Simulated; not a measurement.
# GdZnPO: which moments are parallel?

GdZnPO, trigonal, space group R3̄m (No. 166). Collinear spins, PBEsol+U. Red arrows stand for moments up, blue ones for moments down; the arrows' direction in space is only a way to draw them. Other atoms are drawn small. Thin lines mark a cell that repeats in the calculation.

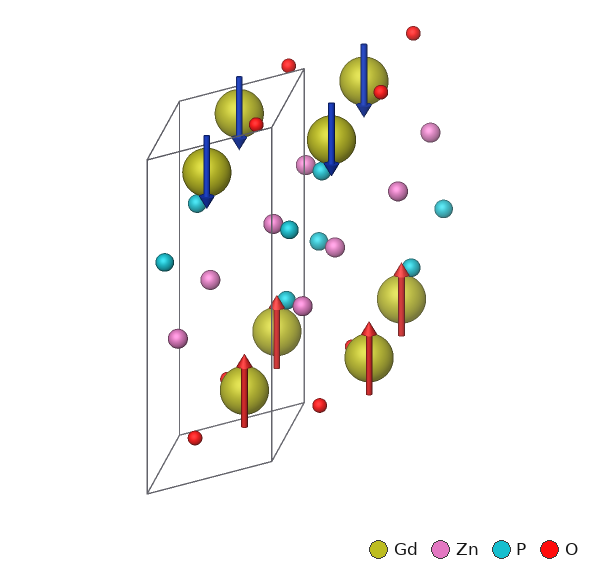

The Gd atoms carry 6.86 μB each, as the program attributes them to the atoms. Counted once each, as many moments point up as down, so the order is antiferromagnetic; the picture shows some atoms more than once. Seen from any one Gd atom, all three Gd at 3.67 Å are antiparallel; all six Gd at 3.94 Å are parallel; all three Gd at 5.38 Å are antiparallel. Whether this order is the lowest in energy takes runs of other orders to tell.

Run time: 1.8 min on 4 threads of Arm Neoverse V1, shared host (SCF, PBEsol+U, spin-polarised, GdZnPO, 8 atoms, k-mesh 10×10×10, cutoff 420 eV).
